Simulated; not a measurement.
# Relaxation around Au on the Sr site in SrO

Au on the Sr site in SrO, a crystal with space group Fm3̄m: charge state +1, in a supercell of 54 atoms. The atoms were relaxed with r²SCAN.

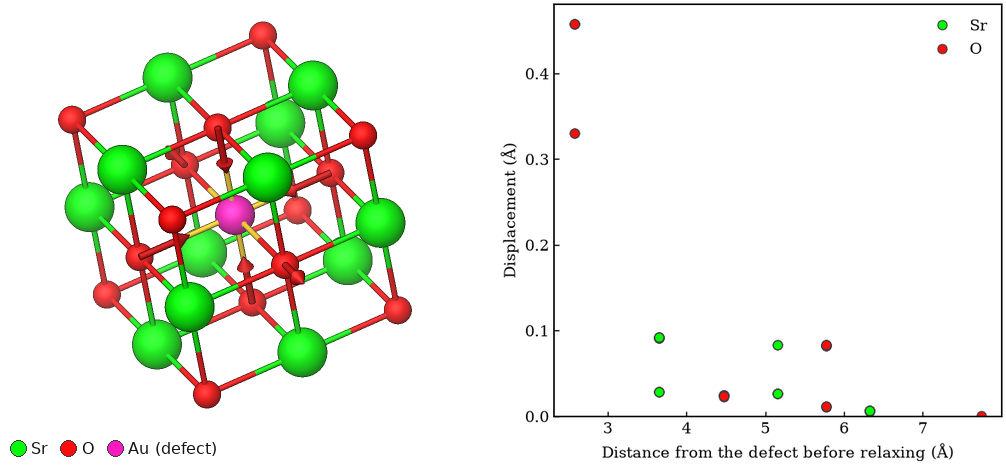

Left: the surroundings of the defect before relaxing, with arrows 3 times as long as the displacements. Right: how far each other atom moves.

The nearest neighbours of the Au atom are six O. Some of them move toward it and others away: O from 2.58 Å to 2.12–2.91 Å. The largest displacement of another atom is 0.46 Å; beyond 5.5 Å, half the shortest distance between a defect and its periodic image, no atom moves by more than 0.09 Å.

Cost of the run (relaxation of atoms, r2SCAN, Sr26AuO27, 54 atoms, charge +1, k-mesh 1×1×1, cutoff 500 eV): 5.2 min of wall time on 4 threads of Arm Neoverse V2, shared host.
